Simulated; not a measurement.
**Collinear magnetic orders of Gd (Gadolinium)**

Does Gd (Gadolinium) prefer parallel or opposed moments?

Calculated with an electronic-structure code; LDA with U = 6 eV on Gd f; plane-wave spin-polarised DFT, collinear, default PAW files, self-consistent single point.

### 1. The structure

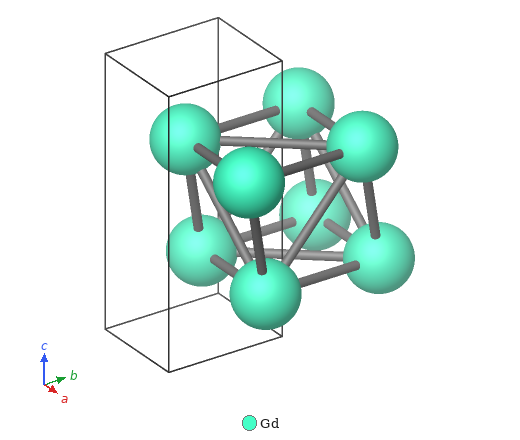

The cell as given, slightly off an axis (gadolinium teal). 2×2×1 cells are drawn.

### 2. Start 1: ferro ++

The first start has every moment pointing the same way.

input.yaml reads:

```yaml
crystal:
  lattice:
    - [3.636, 0.0, 0.0]
    - [-1.818, 3.1488683682, 0.0]
    - [0.0, 0.0, 5.7826]
  atoms:
    - { symbol: Gd, position: [0.3333333333, 0.6666666667, 0.25], spin: 7.0 }
    - { symbol: Gd, position: [0.6666666667, 0.3333333333, 0.75], spin: 7.0 }
magnetization:
  spin_polarized: true
kpoints:
  mp_grid: { grid: [12, 12, 8] }
hamiltonian:
  xc: lda
  hubbard:
    sites: [{ species: Gd, l: f, u_eff: 6.0 }]
    projectors: ortho-atomic
scf:
  occupations: { method: fermi_dirac, width: 0.1 }
  lower_state_search: "off"
checkpoint:
  write: ground.run
  compress: false
  write_wavefunctions: false
  write_every: 100000
```

The run is started by

```sh
dft run input.yaml --threads 4 --pin off --max-ram 8192MiB --backend cpu --events-out ev --progress --plain --runs-dir out
```

Numbers of over 12 decimals in the logs are rounded to 6 here.

The program printed:

```text
Engine: dft, aarch64-unknown-linux-gnu
Pseudopotentials: kind: paw
Pseudopotential: Gd, paw, valence charge 18, recommended cutoff 420 eV (normal), Gd.paw
Functional definition: SPW92
  exchange = slater_x
  correlation = pw_c
Crystal: 2 atoms, lattice volume = 66.207 Å³
Basis set: ecut = 420 eV, 1291 PW (Γ)
Bands: 30, of which v1, the nominal top of the filled ones, is band 18 counted from 1 (17 counted from 0)
Symmetry: 24 space group operations
Space group: P63/mmc (ITA 194), of the structure as read, at distance tolerance 4.0e-5 Å
Magnetic group: BNS 194.263 (UNI 1493), of the structure as read, at distance tolerance 4.0e-5 Å
k-points: 95 of 1152
Non-local potential: Gd, projectors of the file, l = 0: 3, l = 1: 2, l = 2: 2, l = 3: 3
PAW form: soft (Blöchl's): semilocal exchange-correlation on the pseudo side does not see the compensation charge
PAW frozen core: Gd, regenerated for the run's functional, and the local potential with it (the file was generated under x = pbe(κ = 0.804, μ = 0.219515), c = pbe(β = 0.066725))
PAW one-centre angular grid: Gd, 590 points (default); XC on 64 Gauss nodes
Initial density: superposition of atomic densities (chi_scale 0.1, normalization cell)
Starting moments: Σ|m| = 14 μB on 2 of 2 sites
Initial wavefunctions: pseudopotential atomic-orbital guess
Functional: x = slater, c = lda
SCF iter   1: F=—  HF=-18248.861512 eV  |F-HF|=—  |Δ(HF+E_count)|=         —  Δρ=2.99e-1 (↑2.38e-1 ↓2.99e-1)  dr2=2.41e0  dr2_m=4.38e1  M=16.119 μB ∫|m|=16.119 μB  β_m=1.00  ethr=3.10e-3  ⟨swp⟩=4.9  Hψ=19545  notcnv=0
preconditioner: auto → Kerker (q_TF=auto, 2.465 Å⁻¹)  [metal: Δε(μ)=0.016 eV  Ē_g=13.320 eV  σ=0.100 eV  W_gap=0.04  n_scr=22 (ndim 8)  ℏωp=25.8 eV  f_vac=0.000  D(μ)=2.26/eV (n_scr^D=22)]
spin=Collinear: Kerker preconditioning applied to the charge; magnetization (m = ρ↑ − ρ↓) channel mixes plain (no charge-response kernel on spin).
SCF iter   2: F=—  HF=-18240.908580 eV  |F-HF|=—  |Δ(HF+E_count)|=    7.95e0  Δρ=3.85e-2 (↑8.90e-3 ↓3.85e-2)  dr2=9.78e-1  dr2_m=2.37e-1  M=15.764 μB ∫|m|=15.764 μB  β_m=0.30  ethr=3.10e-3  ⟨swp⟩=2.7  Hψ=14400  notcnv=0  defer=126
SCF iter   3: F=—  HF=-18248.037473 eV  |F-HF|=—  |Δ(HF+E_count)|=    7.13e0  Δρ=1.93e-2 (↑1.77e-2 ↓1.93e-2)  dr2=5.72e-2  dr2_m=1.98e-1  M=15.706 μB ∫|m|=15.706 μB  β_m=0.30  ethr=2.72e-3  ⟨swp⟩=3.0  Hψ=12900  notcnv=0  defer=119
SCF iter   4: F=—  HF=-18250.777584 eV  |F-HF|=—  |Δ(HF+E_count)|=    2.74e0  Δρ=1.31e-2 (↑1.31e-2 ↓1.19e-2)  dr2=9.48e-3  dr2_m=9.39e-2  M=15.644 μB ∫|m|=15.644 μB  β_m=0.30  ethr=1.59e-4  ⟨swp⟩=3.3  Hψ=14407  notcnv=0  defer=115
SCF iter   5: F=—  HF=-18252.134355 eV  |F-HF|=—  |Δ(HF+E_count)|=    1.36e0  Δρ=1.23e-2 (↑1.23e-2 ↓6.94e-3)  dr2=1.07e-2  dr2_m=5.58e-2  M=15.602 μB ∫|m|=15.602 μB  β_m=0.30  ethr=2.63e-5  ⟨swp⟩=2.5  Hψ=12391  notcnv=0  defer=88
SCF iter   6: F=—  HF=-18252.739038 eV  |F-HF|=—  |Δ(HF+E_count)|=   6.05e-1  Δρ=8.15e-3 (↑8.15e-3 ↓5.87e-3)  dr2=2.61e-3  dr2_m=2.97e-2  M=15.567 μB ∫|m|=15.567 μB  β_m=0.30  ethr=2.63e-5  ⟨swp⟩=2.0  Hψ=11963  notcnv=0  defer=84
SCF iter   7: F=—  HF=-18253.047746 eV  |F-HF|=—  |Δ(HF+E_count)|=   3.09e-1  Δρ=4.71e-3 (↑4.71e-3 ↓4.49e-3)  dr2=9.21e-5  dr2_m=1.28e-2  M=15.539 μB ∫|m|=15.539 μB  β_m=0.30  ethr=7.26e-6  ⟨swp⟩=2.1  Hψ=10871  notcnv=0  defer=84
SCF iter   8: F=—  HF=-18253.204811 eV  |F-HF|=—  |Δ(HF+E_count)|=   1.57e-1  Δρ=3.38e-3 (↑2.54e-3 ↓3.38e-3)  dr2=5.48e-4  dr2_m=5.22e-3  M=15.518 μB ∫|m|=15.518 μB  β_m=0.30  ethr=2.56e-7  ⟨swp⟩=2.7  Hψ=13331  notcnv=0  defer=72
SCF iter   9: F=—  HF=-18253.283894 eV  |F-HF|=—  |Δ(HF+E_count)|=   7.91e-2  Δρ=2.36e-3 (↑2.36e-3 ↓2.31e-3)  dr2=1.92e-5  dr2_m=3.30e-3  M=15.503 μB ∫|m|=15.503 μB  β_m=0.30  ethr=2.56e-7  ⟨swp⟩=3.0  Hψ=11299  notcnv=0  defer=70
SCF iter  10: F=—  HF=-18253.321550 eV  |F-HF|=—  |Δ(HF+E_count)|=   3.77e-2  Δρ=1.65e-3 (↑1.65e-3 ↓1.60e-3)  dr2=1.66e-5  dr2_m=1.60e-3  M=15.491 μB ∫|m|=15.491 μB  β_m=0.30  ethr=5.33e-8  ⟨swp⟩=3.1  Hψ=13799  notcnv=0  defer=70
SCF iter  11: F=—  HF=-18253.340408 eV  |F-HF|=—  |Δ(HF+E_count)|=   1.89e-2  Δρ=1.18e-3 (↑1.08e-3 ↓1.18e-3)  dr2=1.03e-5  dr2_m=7.71e-4  M=15.481 μB ∫|m|=15.481 μB  β_m=0.30  ethr=4.61e-8  ⟨swp⟩=2.0  Hψ=10904  notcnv=0  defer=70
SCF iter  12: F=—  HF=-18253.349820 eV  |F-HF|=—  |Δ(HF+E_count)|=   9.41e-3  Δρ=8.87e-4 (↑7.26e-4 ↓8.87e-4)  dr2=5.14e-5  dr2_m=3.82e-4  M=15.473 μB ∫|m|=15.473 μB  β_m=0.30  ethr=2.87e-8  ⟨swp⟩=2.2  Hψ=11545  notcnv=0  defer=70
SCF iter  13: F=—  HF=-18253.354696 eV  |F-HF|=—  |Δ(HF+E_count)|=   4.88e-3  Δρ=7.24e-4 (↑7.24e-4 ↓6.18e-4)  dr2=1.78e-5  dr2_m=2.69e-4  M=15.468 μB ∫|m|=15.468 μB  β_m=0.30  ethr=2.87e-8  ⟨swp⟩=3.1  Hψ=11638  notcnv=0  defer=70
Mixer restart at iter 13: flushing history
spin-set hold released at iteration 13 (site moments contracting): the magnetisation degrees of freedom join the quasi-Newton model from the next iteration; the mixer history was flushed
SCF iter  14: F=—  HF=-18253.356997 eV  |F-HF|=—  |Δ(HF+E_count)|=   2.30e-3  Δρ=4.95e-4 (↑4.95e-4 ↓4.52e-4)  dr2=3.20e-6  dr2_m=1.35e-4  M=15.463 μB ∫|m|=15.463 μB  β_m=0.63  ethr=2.87e-8  ⟨swp⟩=2.0  Hψ=9178  notcnv=0  defer=70
SCF iter  15: F=—  HF=-18253.359348 eV  |F-HF|=—  |Δ(HF+E_count)|=   2.35e-3  Δρ=8.76e-5 (↑8.53e-5 ↓8.76e-5)  dr2=5.96e-7  dr2_m=4.44e-6  M=15.449 μB ∫|m|=15.449 μB  β_m=0.65  ethr=8.90e-9  ⟨swp⟩=3.4  Hψ=11567  notcnv=0  defer=70
SCF iter  16: F=—  HF=-18253.359357 eV  |F-HF|=—  |Δ(HF+E_count)|=   8.65e-6  Δρ=5.80e-5 (↑5.80e-5 ↓4.05e-5)  dr2=1.06e-6  dr2_m=1.31e-6  M=15.447 μB ∫|m|=15.447 μB  β_m=0.73  ethr=1.66e-9  ⟨swp⟩=2.7  Hψ=10138  notcnv=0  defer=70
SCF iter  17: F=—  HF=-18253.359359 eV  |F-HF|=—  |Δ(HF+E_count)|=   1.95e-6  Δρ=1.98e-5 (↑1.98e-5 ↓1.88e-5)  dr2=1.02e-7  dr2_m=2.10e-7  M=15.446 μB ∫|m|=15.446 μB  β_m=0.80  ethr=1.66e-9  ⟨swp⟩=2.1  Hψ=9155  notcnv=0  defer=70
SCF iter  18: F=-18253.359360 eV  HF=-18253.359360 eV  |F-HF|=3.80e-8  |Δ(HF+E_count)|=   5.24e-7  Δρ=6.43e-6 (↑6.43e-6 ↓5.80e-6)  dr2=2.01e-8  dr2_m=2.02e-8  M=15.445 μB ∫|m|=15.445 μB  ethr=2.78e-10  ⟨swp⟩=3.1  Hψ=12558  notcnv=0
SCF 1 converged in 18 iterations: F = -18253.359360 eV  dr2 = 2.01e-8
  greatest PAW one-centre occupation: 0.998 electrons in one spin orbital (limit 2), on the Gd atom at site 1 (counted from 0), in its partial waves of l = 0
SCF converged after 18 iterations
Magnetization: 15.4448 μB (25.7224 up, 10.2776 down)
Absolute magnetization: 15.4448 μB (∫|ρ↑−ρ↓|, with the PAW one-centre terms)
Spin contamination: 0.0090 ħ² per cell (⟨S²⟩ above its minimum at these occupations)
Per-site moments (μB) at R_I (Å): [(7.445896, 1.473869), (7.445896, 1.473869)]
Free energy (F): -18253.359360 eV
Harris-Foulkes:  -18253.359360 eV  (|F-HF|=3.80e-8)
Internal energy: -18253.285165 eV  (E = F + TS)
E sigma→0 (E₀):  -18253.322262 eV
Entropy (-TS):   -0.074194 eV (-37.097 meV/atom)
Fermi energy:    12.015923 eV
--- Per-component energies (eV) ---
  E_band       = -127.521562
  E_kinetic    = 809.784142
  E_local      = -4244.429316  (includes V_loc(G=0)·N_el)
  E_nonlocal   = 584.133463
  E_hartree    = 1742.267889
  E_xc         = -463.217421
  E_vxc        = -505.649348  (∫ρ·V_xc dr)
  E_hubbard    = 0.079184  (on-site DFT+U / exact-exchange correction)
  E_vhub       = -41.836384  (the Hubbard potential's part of the band-sum identity)
  E_paw        = -12488.331884  (= ΣΔE_a)
  E_vpaw       = -214.065208  (= ΣTr[D̂ρ^β])
  E_aug_tail   = 0.000000  (compensation charges beyond the density's cutoff)
  E_ewald      = -4196.129290
  E_core_change = 2.558066  (= ΣΔE_core)
  E_smearing   = -0.074194  (= −TS)
  E_closure    = 0.000000  (closes the sum)
  Σ components = -18253.359360   (vs F -18253.359360, Δ=0.00e0)
Occupation matrices written to <dir>
```

Elapsed: 12 s, on 4 threads of Arm Neoverse V1, shared host; peak memory 0.59 GiB.

Site moment by atom:

| atom | site moment (μB) |
| --- | --- |
| Gd1 | 7.45 |
| Gd2 | 7.45 |

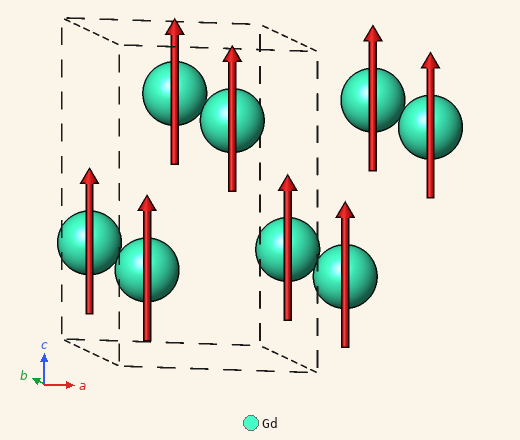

Site moment as arrows, the longest 7.45 μB. Up and down stand for the sign. Arrows give size and sign along the axis of quantisation, drawn up and down the page. 2×2×1 cells are drawn.

The run ends ferromagnetic, with moments up to 7.45 μB.

### 3. Start 2: antiferro +−

Opposed moments come next; the k mesh has the same density, so that energies compare.

input.yaml: that of step 2 with these lines changed.

```diff
@@ -7,3 +7,3 @@
     - { symbol: Gd, position: [0.3333333333, 0.6666666667, 0.25], spin: 7.0 }
-    - { symbol: Gd, position: [0.6666666667, 0.3333333333, 0.75], spin: 7.0 }
+    - { symbol: Gd, position: [0.6666666667, 0.3333333333, 0.75], spin: -7.0 }
 magnetization:
```

The program printed:

```text
[...]
Crystal: 2 atoms, lattice volume = 66.207 Å³
Basis set: ecut = 420 eV, 1291 PW (Γ)
Bands: 30, of which v1, the nominal top of the filled ones, is band 18 counted from 1 (17 counted from 0)
Symmetry: 12 space group operations
[...]
k-points: 95 of 1152 (time reversal used)
[...]
Starting moments: Σ|m| = 14 μB on 2 of 2 sites
Starting magnetic order: antiferromagnet; an inversion exchanges its spin sublattices: spin-degenerate at every k-point
[...]
SCF iter   1: F=—  HF=-18248.978523 eV  |F-HF|=—  |Δ(HF+E_count)|=         —  Δρ=2.71e-1 (↑2.71e-1 ↓2.71e-1)  dr2=2.39e0  dr2_m=4.38e1  M=-0.000 μB ∫|m|=15.420 μB  β_m=1.00  ethr=3.10e-3  ⟨swp⟩=4.8  Hψ=20410  notcnv=0  defer=22
[...]
SCF iter  17: F=-18253.303419 eV  HF=-18253.303419 eV  |F-HF|=3.92e-8  |Δ(HF+E_count)|=   7.70e-7  Δρ=6.51e-6 (↑6.51e-6 ↓6.50e-6)  dr2=1.08e-8  dr2_m=2.21e-8  M=0.000 μB ∫|m|=14.999 μB  ethr=2.78e-10  ⟨swp⟩=3.0  Hψ=13070  notcnv=0
SCF 1 converged in 17 iterations: F = -18253.303419 eV  dr2 = 1.08e-8
[...]
SCF converged after 17 iterations
Magnetization: 0.0000 μB (18.0000 up, 18.0000 down)
Absolute magnetization: 14.9992 μB (∫|ρ↑−ρ↓|, with the PAW one-centre terms)
[...]
Per-site moments (μB) at R_I (Å): [(7.341238, 1.473869), (-7.341238, 1.473869)]
Free energy (F): -18253.303419 eV
[...]
Internal energy: -18253.203745 eV  (E = F + TS)
E sigma→0 (E₀):  -18253.253582 eV
Entropy (-TS):   -0.099675 eV (-49.837 meV/atom)
Fermi energy:    11.976541 eV
[...]
Occupation matrices written to <dir>
```

It took 21 s on 4 threads; peak memory 0.69 GiB.

Site moment by atom:

```
atom  site moment (μB)
 Gd1              7.34
 Gd2             -7.34
```

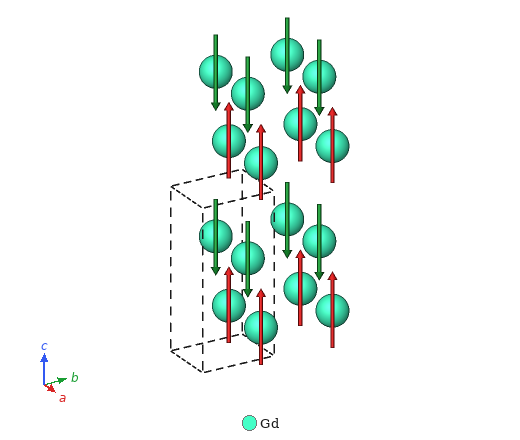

Site moment as arrows, the longest 7.34 μB. Up and down stand for the sign. Arrows give size and sign along the axis of quantisation, drawn up and down the page. The two directions have two colours. 2×2×2 cells are drawn.

The run ends antiferromagnetic, with moments up to 7.34 μB, 28.0 meV an atom above the first run in free energy.

### 4. Order 3, typed as antiferro q=(0,0,1/2) +−+−

Wavevectors q are in fractions of the reciprocal vectors of the first cell as typed.

This order needs a doubled cell of 4 atoms.

input.yaml, the sections that differ from step 3:

```yaml
crystal:
  lattice:
    - [3.636, 0.0, 0.0]
    - [-1.818, 3.1488683682, 0.0]
    - [0.0, 0.0, 11.5652]
  atoms:
    - { symbol: Gd, position: [0.3333333333, 0.6666666667, 0.125], spin: 7.0 }
    - { symbol: Gd, position: [0.3333333333, 0.6666666667, 0.625], spin: -7.0 }
    - { symbol: Gd, position: [0.6666666667, 0.3333333333, 0.375], spin: 7.0 }
    - { symbol: Gd, position: [0.6666666667, 0.3333333333, 0.875], spin: -7.0 }
kpoints:
  mp_grid: { grid: [12, 12, 4] }
# magnetization, hamiltonian, scf, checkpoint: as in step 3
```

The program printed:

```text
[...]
Crystal: 4 atoms, lattice volume = 132.413 Å³
Basis set: ecut = 420 eV, 2547 PW (Γ)
Bands: 60, of which v1, the nominal top of the filled ones, is band 36 counted from 1 (35 counted from 0)
Symmetry: 12 space group operations
[...]
k-points: 69 of 576
[...]
Starting moments: Σ|m| = 28 μB on 4 of 4 sites
[...]
Absolute magnetization: 30.5658 μB (∫|ρ↑−ρ↓|, with the PAW one-centre terms)
[...]
Per-site moments (μB) at R_I (Å): [(7.401999, 1.473869), (-7.401999, 1.473869), (7.401999, 1.473869), (-7.401999, 1.473869)]
Free energy (F): -36506.648399 eV
[...]
Internal energy: -36506.443798 eV  (E = F + TS)
E sigma→0 (E₀):  -36506.546099 eV
Entropy (-TS):   -0.204601 eV (-51.150 meV/atom)
Fermi energy:    12.013427 eV
[...]
Occupation matrices written to <dir>
[key lines of the parts left out:]
SCF converged after 20 iterations
Magnetization: 0.0000 μB (36.0000 up, 36.0000 down)
```

Wall time 20 s (4 threads); peak memory 1.1 GiB; 78 s of CPU time.

Site moment by atom:

```
atom  site moment (μB)
 Gd1              7.40
 Gd2             -7.40
 Gd3              7.40
 Gd4             -7.40
```

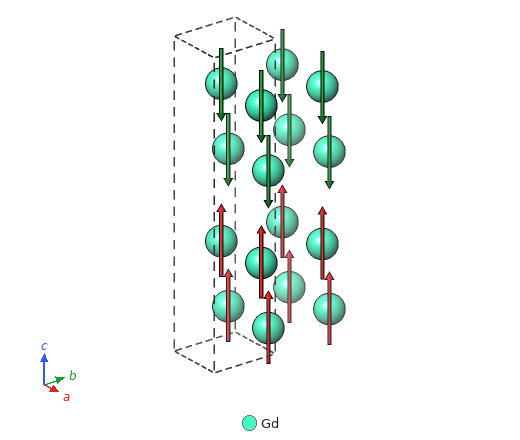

Site moment as arrows, the longest 7.40 μB. Up and down stand for the sign. Arrows give size and sign along the axis of quantisation, drawn up and down the page. The two directions have two colours. 2×2×1 cells are drawn.

The run ends antiferromagnetic, with moments up to 7.40 μB, 17.6 meV an atom above the first run in free energy.

(Part 1 of 2 ends here.)

[Logs and program files are shortened in this print: banners, set-up blocks, solver, clock and traceback lines can be left out without a mark of their own.]

[Logs are printed without paths, hosts, clocks, repeated set-up lines and the standing remarks that a program may print on its own settings, such as how far it seeks lower states.]

[Hosts, paths, dates, database ids (printed as entryN), source tags and the programs' standing remarks are cut or masked in the printed files.]

[Where a cell is said to come from a database of computed structures, the database is the Materials Project.]
